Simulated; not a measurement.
# SrHg: phonon dispersion

SrHg in the cubic space group Pm3̄m, a = 3.918 Å. Frequencies computed with PBEsol by density-functional perturbation theory on 4 × 4 × 4 wavevectors (a plane-wave cutoff of 420 eV and 12 × 12 × 12 k-points), at the computed lattice constants. Acoustic and optical branches have colours of their own. The density of states beside it is slightly smoothed.

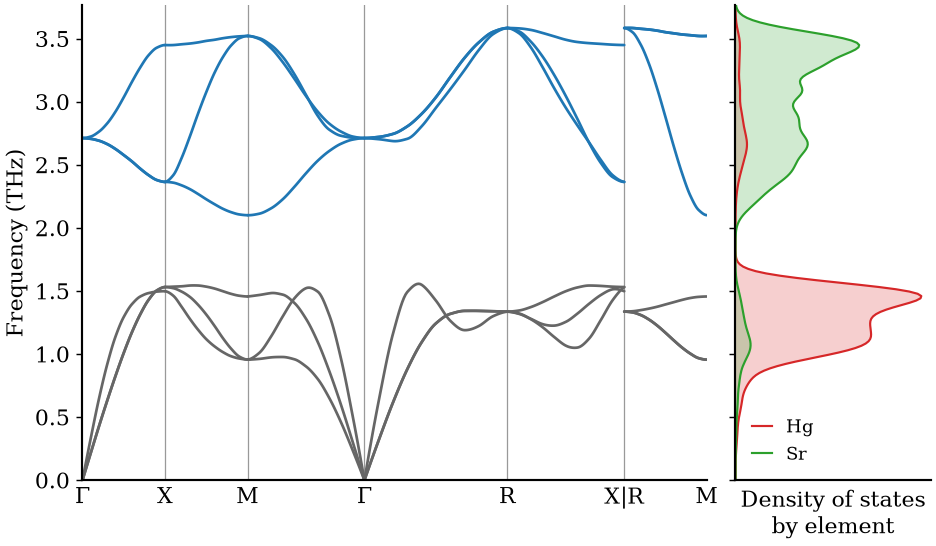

## Questions

1. What is the widest gap in the spectrum on these lines?
2. What do the slopes of the acoustic branches at Γ tell?
3. How many atoms does the primitive cell hold, judging by the number of branches?
4. What is the highest frequency on the path, in THz and in cm⁻¹?

## Answers

1. It runs from 1.55 to 2.10 THz, with three branches below it.
2. The slopes of the acoustic branches next to Γ give speeds of sound towards X of 1.7 km/s for the two transverse waves and 2.6 km/s for the longitudinal one.
3. Two: there are 6 branches, three for each atom.
4. 3.59 THz, which is 120 cm⁻¹.

Cost of the run (DFPT phonons, PBEsol, SrHg, 2 atoms, k-mesh 12×12×12, cutoff 420 eV, q-mesh 4×4×4): 8.8 min of wall time on 4 threads of Arm Neoverse V1, shared host.
